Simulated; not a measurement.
# AlNH (doublet): PBE, r2SCAN, PBE0, B3LYP, CAM-B3LYP over a scan of the distance Al1–H3, cc-pVDZ

Aim: run AlNH (doublet) with these functionals over a scan of the distance Al1–H3, and hold them against the top wave-function level at the same points.

Method: cc-pVDZ, all electrons in the functionals; program: unnamed code, Gaussian basis.

Plan: PBE, r2SCAN, PBE0, B3LYP, CAM-B3LYP, at 1.414 Å; 1.580 Å; 1.743 Å; 2.229 Å; 2.960 Å; 4.292 Å.

5 further runs of the same task are left out: 4 for a known fault of the program, 1 that didn't finish.

### Step 1. What is computed

The geometry derives from a PBE0/def2-TZVP stationary point (not a proven minimum). One bond is set to the value named and the two fragments are kept rigid.

3 atoms, charge 0, spin multiplicity 2.

Atoms are counted from 1 here; the program's logs count them from 0.

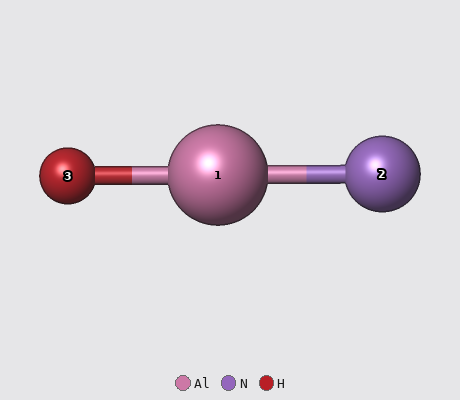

The geometry (aluminium pink, nitrogen purple, hydrogen red); atoms are numbered from 1 in the order of the file.

No dispersion term is added. B3LYP takes the VWN-RPA correlation.

The geometry shown and the zero of energy belong to the point 1.580 Å. The yardstick, RCCSDTQ, and other wave-function levels (R restricted, U unrestricted, valence and pair active spaces) come from earlier runs.

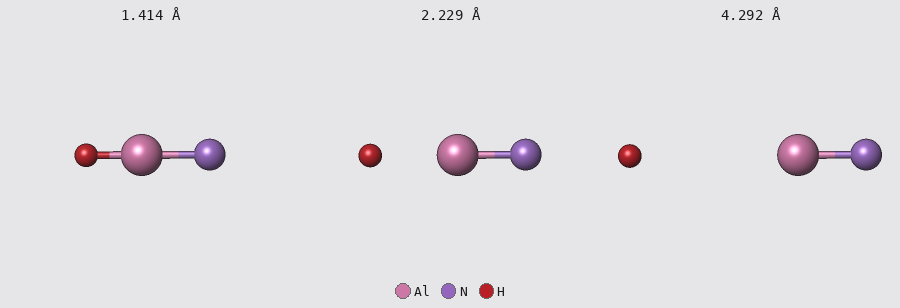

Three points of the scan; sticks are drawn by distance.

### Step 2. PBE, 1.414 Å

Contents of in.yaml:

```yaml
crystal:
  periodic: [false, false, false]
  atoms:
    - {symbol: Al, position_ang: [0.000000, 0.000000, 0.106198]}
    - {symbol: N, position_ang: [0.000000, 0.000000, -1.626396]}
    - {symbol: H, position_ang: [0.000000, 0.000000, 1.520198]}
basis:
  gaussian: {orbitals: cc-pVDZ}
magnetization: {spin_polarized: true, initial_magnetization: 1}
hamiltonian: {xc: {name: PBE}}
output: {orbitals: {seedname: orbitals}}
```

Started as:

```
dft run in.yaml --threads 1 --pin off --events-out ev --progress --plain --max-ram 8192MiB --backend cpu
```

Log, cut to the lines that bear on the results:

```text
Functional definition: PBE
  name "PBE"
  cite "Perdew, Burke & Ernzerhof, Phys. Rev. Lett. 77, 3865 (1996) doi:10.1103/PhysRevLett.77.3865"
  parent pbe
[...]
360 factors; integrals over basis functions are off by at most 1.2e-3 eV
[...]
mean field -8093.39807204 eV, -297.4268932453 hartree, gradient 1.3e-5 eV, S^2 0.760044; 5 other end points of the search recorded, 0 dependent functions left out
reference -8093.39810609 eV, -297.4268944965 hartree; 11, 10 occupied and 26, 27 virtual orbitals, 360 factors
Total energy: -8093.39810609 eV, -297.4268944965 hartree
```

Wall time 1.7 s (1 thread of AMD EPYC 7R13, shared host).

From the report: ⟨S²⟩ of the determinant 0.760 (pure doublet: 0.75).

### Step 3. PBE, 1.580 Å

Contents of in.yaml:

```yaml
crystal:
  periodic: [false, false, false]
  atoms:
    - {symbol: Al, position_ang: [0.000000, 0.000000, 0.050833]}
    - {symbol: N, position_ang: [0.000000, 0.000000, -1.681761]}
    - {symbol: H, position_ang: [0.000000, 0.000000, 1.630928]}
basis:
  gaussian: {orbitals: cc-pVDZ}
magnetization: {spin_polarized: true, initial_magnetization: 1}
hamiltonian: {xc: {name: PBE}}
output: {orbitals: {seedname: orbitals}}
```

Launched as before.

Log, cut to the lines that bear on the results:

```text
Functional definition: PBE
  name "PBE"
  cite "Perdew, Burke & Ernzerhof, Phys. Rev. Lett. 77, 3865 (1996) doi:10.1103/PhysRevLett.77.3865"
  parent pbe
[...]
360 factors; integrals over basis functions are off by at most 1.0e-3 eV
[...]
mean field -8093.68288194 eV, -297.4373598159 hartree, gradient 2.7e-5 eV, S^2 0.760110; 4 other end points of the search recorded, 0 dependent functions left out
reference -8093.68291602 eV, -297.4373610685 hartree; 11, 10 occupied and 26, 27 virtual orbitals, 360 factors
Total energy: -8093.68291602 eV, -297.4373610685 hartree
```

Run time: 1.8 s. Hardware: 1 thread of AMD EPYC 7R13, shared host.

From the report: ⟨S²⟩ of the determinant 0.760 (pure doublet: 0.75).

### Step 4. PBE, 1.743 Å

Contents of in.yaml:

```yaml
crystal:
  periodic: [false, false, false]
  atoms:
    - {symbol: Al, position_ang: [0.000000, 0.000000, -0.003469]}
    - {symbol: N, position_ang: [0.000000, 0.000000, -1.736063]}
    - {symbol: H, position_ang: [0.000000, 0.000000, 1.739531]}
basis:
  gaussian: {orbitals: cc-pVDZ}
magnetization: {spin_polarized: true, initial_magnetization: 1}
hamiltonian: {xc: {name: PBE}}
output: {orbitals: {seedname: orbitals}}
```

The command is unchanged.

Log, cut to the lines that bear on the results:

```text
Functional definition: PBE
  name "PBE"
  cite "Perdew, Burke & Ernzerhof, Phys. Rev. Lett. 77, 3865 (1996) doi:10.1103/PhysRevLett.77.3865"
  parent pbe
[...]
360 factors; integrals over basis functions are off by at most 8.9e-4 eV
[...]
mean field -8093.59323232 eV, -297.4340652531 hartree, gradient 5.3e-5 eV, S^2 0.760495; 4 other end points of the search recorded, 0 dependent functions left out
reference -8093.59326609 eV, -297.4340664943 hartree; 11, 10 occupied and 26, 27 virtual orbitals, 360 factors
Total energy: -8093.59326609 eV, -297.4340664943 hartree
```

Run time: 1.8 s. Hardware: 1 thread of AMD EPYC 7R13, shared host.

From the report: ⟨S²⟩ of the determinant 0.760 (pure doublet: 0.75).

From 1.580 Å: +8.6 kJ/mol.

### Step 5. PBE, 2.229 Å

Contents of in.yaml:

```yaml
crystal:
  periodic: [false, false, false]
  atoms:
    - {symbol: Al, position_ang: [0.000000, 0.000000, -0.165469]}
    - {symbol: N, position_ang: [0.000000, 0.000000, -1.898063]}
    - {symbol: H, position_ang: [0.000000, 0.000000, 2.063531]}
basis:
  gaussian: {orbitals: cc-pVDZ}
magnetization: {spin_polarized: true, initial_magnetization: 1}
hamiltonian: {xc: {name: PBE}}
output: {orbitals: {seedname: orbitals}}
```

Same command.

Log, cut to the lines that bear on the results:

```text
Functional definition: PBE
  name "PBE"
  cite "Perdew, Burke & Ernzerhof, Phys. Rev. Lett. 77, 3865 (1996) doi:10.1103/PhysRevLett.77.3865"
  parent pbe
[...]
360 factors; integrals over basis functions are off by at most 1.0e-3 eV
[...]
mean field -8092.56760884 eV, -297.3963742853 hartree, gradient 3.0e-5 eV, S^2 0.769775; 17 other end points of the search recorded, 0 dependent functions left out
reference -8092.56764298 eV, -297.3963755400 hartree; 11, 10 occupied and 26, 27 virtual orbitals, 360 factors
Total energy: -8092.56764298 eV, -297.3963755400 hartree
```

Run time: 4.1 s. Hardware: 1 thread of AMD EPYC 7R13, shared host.

From the report: ⟨S²⟩ of the determinant 0.770 (pure doublet: 0.75).

From 1.580 Å: +107.6 kJ/mol.

### Step 6. PBE, 2.960 Å

Contents of in.yaml:

```yaml
crystal:
  periodic: [false, false, false]
  atoms:
    - {symbol: Al, position_ang: [0.000000, 0.000000, -0.409135]}
    - {symbol: N, position_ang: [0.000000, 0.000000, -2.141729]}
    - {symbol: H, position_ang: [0.000000, 0.000000, 2.550865]}
basis:
  gaussian: {orbitals: cc-pVDZ}
magnetization: {spin_polarized: true, initial_magnetization: 1}
hamiltonian: {xc: {name: PBE}}
output: {orbitals: {seedname: orbitals}}
```

Same command.

Log, cut to the lines that bear on the results:

```text
Functional definition: PBE
  name "PBE"
  cite "Perdew, Burke & Ernzerhof, Phys. Rev. Lett. 77, 3865 (1996) doi:10.1103/PhysRevLett.77.3865"
  parent pbe
[...]
360 factors; integrals over basis functions are off by at most 7.6e-4 eV
[...]
mean field -8091.29865628 eV, -297.3497411392 hartree, gradient 1.9e-6 eV, S^2 1.451270; 14 other end points of the search recorded, 0 dependent functions left out
reference -8091.29869190 eV, -297.3497424480 hartree; 11, 10 occupied and 26, 27 virtual orbitals, 360 factors
Total energy: -8091.29869190 eV, -297.3497424480 hartree
```

It took 4.5 s on 1 thread of AMD EPYC 7R13, shared host.

From the report: ⟨S²⟩ of the determinant 1.451 (pure doublet: 0.75). The determinant is far from a pure spin state, so its energy mixes those of several spin states (harmless only where they are near-degenerate, as at dissociation).

From 1.580 Å: +230.0 kJ/mol.

### Step 7. PBE, 4.292 Å

Contents of in.yaml:

```yaml
crystal:
  periodic: [false, false, false]
  atoms:
    - {symbol: Al, position_ang: [0.000000, 0.000000, -0.853135]}
    - {symbol: N, position_ang: [0.000000, 0.000000, -2.585729]}
    - {symbol: H, position_ang: [0.000000, 0.000000, 3.438865]}
basis:
  gaussian: {orbitals: cc-pVDZ}
magnetization: {spin_polarized: true, initial_magnetization: 1}
hamiltonian: {xc: {name: PBE}}
output: {orbitals: {seedname: orbitals}}
```

Launched as before.

Log, cut to the lines that bear on the results:

```text
Functional definition: PBE
  name "PBE"
  cite "Perdew, Burke & Ernzerhof, Phys. Rev. Lett. 77, 3865 (1996) doi:10.1103/PhysRevLett.77.3865"
  parent pbe
[...]
361 factors; integrals over basis functions are off by at most 3.7e-4 eV
[...]
mean field -8091.02755791 eV, -297.3397784577 hartree, gradient 1.6e-6 eV, S^2 1.756681; 17 other end points of the search recorded, 0 dependent functions left out
reference -8091.02759735 eV, -297.3397799070 hartree; 11, 10 occupied and 26, 27 virtual orbitals, 361 factors
Total energy: -8091.02759735 eV, -297.3397799070 hartree
```

It took 7.5 s on 1 thread of AMD EPYC 7R13, shared host.

From the report: ⟨S²⟩ of the determinant 1.757 (pure doublet: 0.75). The determinant is far from a pure spin state, so its energy mixes those of several spin states (harmless only where they are near-degenerate, as at dissociation).

From 1.580 Å: +256.2 kJ/mol.

### Step 8. r2SCAN, 1.414 Å

Contents of in.yaml:

```yaml
crystal:
  periodic: [false, false, false]
  atoms:
    - {symbol: Al, position_ang: [0.000000, 0.000000, 0.106198]}
    - {symbol: N, position_ang: [0.000000, 0.000000, -1.626396]}
    - {symbol: H, position_ang: [0.000000, 0.000000, 1.520198]}
basis:
  gaussian: {orbitals: cc-pVDZ}
magnetization: {spin_polarized: true, initial_magnetization: 1}
hamiltonian: {xc: {name: r2SCAN}}
output: {forces: true}
```

The command is unchanged.

Log:

```text
Functional definition: r2SCAN
  name "r2SCAN"
  cite "Furness, Kaplan, Ning, Perdew & Sun, J. Phys. Chem. Lett. 11, 8208 (2020) doi:10.1021/acs.jpclett.0c02405"
  cite "Furness, Kaplan, Ning, Perdew & Sun, J. Phys. Chem. Lett. 11, 9248 (2020) doi:10.1021/acs.jpclett.0c03077"
  parent r2scan
  parameter k0 = 0.174
  parameter k1 = 0.065
  parameter a1 = 4.9479
  exchange = r2scan_x(k0 = k0, k1 = k1, a1 = a1)
  correlation = r2scan_c
360 factors; integrals over basis functions are off by at most 1.2e-3 eV
mean field evaluation 1: about -8089.4676 eV, gradient 3.7e1 eV
mean field evaluation 2: about -7988.5844 eV, gradient 9.3e1 eV
mean field evaluation 4: about -8096.6742 eV, gradient 9.5e0 eV
mean field evaluation 8: about -8097.3200 eV, gradient 3.3e-1 eV
mean field evaluation 16: about -8097.3211 eV, gradient 6.1e-5 eV
mean field evaluation 32: about -8095.6635 eV, gradient 7.1e0 eV
mean field -8097.32110124 eV, -297.5710619093 hartree, gradient 6.0e-5 eV, S^2 0.776568; 4 other end points of the search recorded, 0 dependent functions left out
the calculation of the forces begins
reference -8097.32111511 eV, -297.5710624190 hartree; 11, 10 occupied and 26, 27 virtual orbitals, 360 factors
Total energy: -8097.32111511 eV, -297.5710624190 hartree
Atom 0 at     0.000000     0.000000     0.106198 Å, force     0.000000     0.000000    -2.412334 eV/Å
Atom 1 at     0.000000     0.000000    -1.626396 Å, force    -0.000000    -0.000000    -0.853200 eV/Å
Atom 2 at     0.000000     0.000000     1.520198 Å, force     0.000000    -0.000000     3.265534 eV/Å
Dipole moment:    -0.000000     0.000000     0.779661 e Å
```

It took 2.8 s on 1 thread of AMD EPYC 7R13, shared host.

From the report: ⟨S²⟩ of the determinant 0.777 (pure doublet: 0.75).

### Step 9. r2SCAN, 1.580 Å

Contents of in.yaml:

```yaml
crystal:
  periodic: [false, false, false]
  atoms:
    - {symbol: Al, position_ang: [0.000000, 0.000000, 0.050833]}
    - {symbol: N, position_ang: [0.000000, 0.000000, -1.681761]}
    - {symbol: H, position_ang: [0.000000, 0.000000, 1.630928]}
basis:
  gaussian: {orbitals: cc-pVDZ}
magnetization: {spin_polarized: true, initial_magnetization: 1}
hamiltonian: {xc: {name: r2SCAN}}
```

Same command.

Log, cut to the lines that bear on the results:

```text
Functional definition: r2SCAN
  name "r2SCAN"
  cite "Furness, Kaplan, Ning, Perdew & Sun, J. Phys. Chem. Lett. 11, 8208 (2020) doi:10.1021/acs.jpclett.0c02405"
  cite "Furness, Kaplan, Ning, Perdew & Sun, J. Phys. Chem. Lett. 11, 9248 (2020) doi:10.1021/acs.jpclett.0c03077"
  parent r2scan
[...]
360 factors; integrals over basis functions are off by at most 1.0e-3 eV
[...]
mean field -8097.57699962 eV, -297.5804660011 hartree, gradient 3.3e-5 eV, S^2 0.776094; 5 other end points of the search recorded, 0 dependent functions left out
reference -8097.57701332 eV, -297.5804665046 hartree; 11, 10 occupied and 26, 27 virtual orbitals, 360 factors
Total energy: -8097.57701332 eV, -297.5804665046 hartree
```

Run time: 2.8 s. Hardware: 1 thread of AMD EPYC 7R13, shared host.

From the report: ⟨S²⟩ of the determinant 0.776 (pure doublet: 0.75).

### Step 10. r2SCAN, 1.743 Å

Contents of in.yaml:

```yaml
crystal:
  periodic: [false, false, false]
  atoms:
    - {symbol: Al, position_ang: [0.000000, 0.000000, -0.003469]}
    - {symbol: N, position_ang: [0.000000, 0.000000, -1.736063]}
    - {symbol: H, position_ang: [0.000000, 0.000000, 1.739531]}
basis:
  gaussian: {orbitals: cc-pVDZ}
magnetization: {spin_polarized: true, initial_magnetization: 1}
hamiltonian: {xc: {name: r2SCAN}}
```

The command is unchanged.

Log, cut to the lines that bear on the results:

```text
Functional definition: r2SCAN
  name "r2SCAN"
  cite "Furness, Kaplan, Ning, Perdew & Sun, J. Phys. Chem. Lett. 11, 8208 (2020) doi:10.1021/acs.jpclett.0c02405"
  cite "Furness, Kaplan, Ning, Perdew & Sun, J. Phys. Chem. Lett. 11, 9248 (2020) doi:10.1021/acs.jpclett.0c03077"
  parent r2scan
[...]
360 factors; integrals over basis functions are off by at most 8.9e-4 eV
[...]
mean field -8097.45558972 eV, -297.5760042698 hartree, gradient 2.2e-5 eV, S^2 0.776102; 3 other end points of the search recorded, 0 dependent functions left out
reference -8097.45560328 eV, -297.5760047680 hartree; 11, 10 occupied and 26, 27 virtual orbitals, 360 factors
Total energy: -8097.45560328 eV, -297.5760047680 hartree
```

Run time: 2.5 s. Hardware: 1 thread of AMD EPYC 7R13, shared host.

From the report: ⟨S²⟩ of the determinant 0.776 (pure doublet: 0.75).

From 1.580 Å: +11.7 kJ/mol.

### Step 11. r2SCAN, 2.229 Å

Contents of in.yaml:

```yaml
crystal:
  periodic: [false, false, false]
  atoms:
    - {symbol: Al, position_ang: [0.000000, 0.000000, -0.165469]}
    - {symbol: N, position_ang: [0.000000, 0.000000, -1.898063]}
    - {symbol: H, position_ang: [0.000000, 0.000000, 2.063531]}
basis:
  gaussian: {orbitals: cc-pVDZ}
magnetization: {spin_polarized: true, initial_magnetization: 1}
hamiltonian: {xc: {name: r2SCAN}}
```

Launched as before.

Log, cut to the lines that bear on the results:

```text
Functional definition: r2SCAN
  name "r2SCAN"
  cite "Furness, Kaplan, Ning, Perdew & Sun, J. Phys. Chem. Lett. 11, 8208 (2020) doi:10.1021/acs.jpclett.0c02405"
  cite "Furness, Kaplan, Ning, Perdew & Sun, J. Phys. Chem. Lett. 11, 9248 (2020) doi:10.1021/acs.jpclett.0c03077"
  parent r2scan
[...]
360 factors; integrals over basis functions are off by at most 1.0e-3 eV
[...]
mean field -8096.34343505 eV, -297.5351333396 hartree, gradient 1.9e-5 eV, S^2 0.801946; 16 other end points of the search recorded, 0 dependent functions left out
reference -8096.34344823 eV, -297.5351338237 hartree; 11, 10 occupied and 26, 27 virtual orbitals, 360 factors
Total energy: -8096.34344823 eV, -297.5351338237 hartree
```

Wall time 10 s (1 thread of AMD EPYC 7R13, shared host).

From the report: ⟨S²⟩ of the determinant 0.802 (pure doublet: 0.75).

From 1.580 Å: +119.0 kJ/mol.

### Step 12. r2SCAN, 2.960 Å

Contents of in.yaml:

```yaml
crystal:
  periodic: [false, false, false]
  atoms:
    - {symbol: Al, position_ang: [0.000000, 0.000000, -0.409135]}
    - {symbol: N, position_ang: [0.000000, 0.000000, -2.141729]}
    - {symbol: H, position_ang: [0.000000, 0.000000, 2.550865]}
basis:
  gaussian: {orbitals: cc-pVDZ}
magnetization: {spin_polarized: true, initial_magnetization: 1}
hamiltonian: {xc: {name: r2SCAN}}
output: {forces: true}
```

Launched as before.

Log:

```text
Functional definition: r2SCAN
  name "r2SCAN"
  cite "Furness, Kaplan, Ning, Perdew & Sun, J. Phys. Chem. Lett. 11, 8208 (2020) doi:10.1021/acs.jpclett.0c02405"
  cite "Furness, Kaplan, Ning, Perdew & Sun, J. Phys. Chem. Lett. 11, 9248 (2020) doi:10.1021/acs.jpclett.0c03077"
  parent r2scan
  parameter k0 = 0.174
  parameter k1 = 0.065
  parameter a1 = 4.9479
  exchange = r2scan_x(k0 = k0, k1 = k1, a1 = a1)
  correlation = r2scan_c
360 factors; integrals over basis functions are off by at most 7.6e-4 eV
mean field evaluation 1: about -8066.7064 eV, gradient 6.4e1 eV
mean field evaluation 2: about -7855.8371 eV, gradient 1.0e2 eV
mean field evaluation 4: about -8066.0312 eV, gradient 5.8e1 eV
mean field evaluation 8: about -8094.9538 eV, gradient 2.2e0 eV
mean field evaluation 16: about -8095.0081 eV, gradient 3.7e-3 eV
mean field evaluation 32: about -8092.9354 eV, gradient 1.9e1 eV
mean field evaluation 64: about -8094.1345 eV, gradient 7.2e0 eV
mean field evaluation 96: about -8094.4809 eV, gradient 4.1e-1 eV
mean field evaluation 128: about -8092.8295 eV, gradient 6.9e0 eV
mean field -8095.21594823 eV, -297.4936989630 hartree, gradient 3.6e-6 eV, S^2 1.546644; 17 other end points of the search recorded, 0 dependent functions left out
the calculation of the forces begins
reference -8095.21596175 eV, -297.4936994600 hartree; 11, 10 occupied and 26, 27 virtual orbitals, 360 factors
Total energy: -8095.21596175 eV, -297.4936994600 hartree
Atom 0 at     0.000000     0.000000    -0.409135 Å, force    -0.000000    -0.000000     2.372712 eV/Å
Atom 1 at     0.000000     0.000000    -2.141729 Å, force     0.000000     0.000000    -1.648973 eV/Å
Atom 2 at     0.000000     0.000000     2.550865 Å, force     0.000000     0.000000    -0.723739 eV/Å
Dipole moment:     0.000000    -0.000000     0.390065 e Å
```

Run time: 12 s. Hardware: 1 thread of AMD EPYC 7R13, shared host.

From the report: ⟨S²⟩ of the determinant 1.547 (pure doublet: 0.75). The determinant is far from a pure spin state, so its energy mixes those of several spin states (harmless only where they are near-degenerate, as at dissociation).

From 1.580 Å: +227.8 kJ/mol.

### Step 13. r2SCAN, 4.292 Å

Contents of in.yaml:

```yaml
crystal:
  periodic: [false, false, false]
  atoms:
    - {symbol: Al, position_ang: [0.000000, 0.000000, -0.853135]}
    - {symbol: N, position_ang: [0.000000, 0.000000, -2.585729]}
    - {symbol: H, position_ang: [0.000000, 0.000000, 3.438865]}
basis:
  gaussian: {orbitals: cc-pVDZ}
magnetization: {spin_polarized: true, initial_magnetization: 1}
hamiltonian: {xc: {name: r2SCAN}}
output: {forces: true}
```

Launched as before.

Log:

```text
Functional definition: r2SCAN
  name "r2SCAN"
  cite "Furness, Kaplan, Ning, Perdew & Sun, J. Phys. Chem. Lett. 11, 8208 (2020) doi:10.1021/acs.jpclett.0c02405"
  cite "Furness, Kaplan, Ning, Perdew & Sun, J. Phys. Chem. Lett. 11, 9248 (2020) doi:10.1021/acs.jpclett.0c03077"
  parent r2scan
  parameter k0 = 0.174
  parameter k1 = 0.065
  parameter a1 = 4.9479
  exchange = r2scan_x(k0 = k0, k1 = k1, a1 = a1)
  correlation = r2scan_c
361 factors; integrals over basis functions are off by at most 3.7e-4 eV
mean field evaluation 1: about -8067.3376 eV, gradient 6.4e1 eV
mean field evaluation 2: about -7864.3695 eV, gradient 9.8e1 eV
mean field evaluation 4: about -8085.0102 eV, gradient 1.8e1 eV
mean field evaluation 8: about -8085.8926 eV, gradient 2.1e1 eV
mean field evaluation 16: about -8094.6227 eV, gradient 2.9e-2 eV
mean field evaluation 32: about -8094.8801 eV, gradient 1.3e-1 eV
mean field evaluation 64: about -8094.5679 eV, gradient 6.3e0 eV
mean field evaluation 96: about -8094.3610 eV, gradient 6.9e-1 eV
mean field evaluation 128: about -8094.8806 eV, gradient 3.8e-6 eV
mean field -8094.88060831 eV, -297.4813754484 hartree, gradient 3.8e-6 eV, S^2 1.775297; 15 other end points of the search recorded, 0 dependent functions left out
the calculation of the forces begins
reference -8094.88062302 eV, -297.4813759889 hartree; 11, 10 occupied and 26, 27 virtual orbitals, 361 factors
Total energy: -8094.88062302 eV, -297.4813759889 hartree
Atom 0 at     0.000000     0.000000    -0.853135 Å, force    -0.000000    -0.000000     1.891777 eV/Å
Atom 1 at     0.000000     0.000000    -2.585729 Å, force     0.000000    -0.000000    -1.847678 eV/Å
Atom 2 at     0.000000     0.000000     3.438865 Å, force     0.000000     0.000000    -0.044099 eV/Å
Dipole moment:     0.000000    -0.000000     0.484289 e Å
```

It took 11 s on 1 thread of AMD EPYC 7R13, shared host.

From the report: ⟨S²⟩ of the determinant 1.775 (pure doublet: 0.75). The determinant is far from a pure spin state, so its energy mixes those of several spin states (harmless only where they are near-degenerate, as at dissociation).

From 1.580 Å: +260.2 kJ/mol.

[end of part 1 of 3]
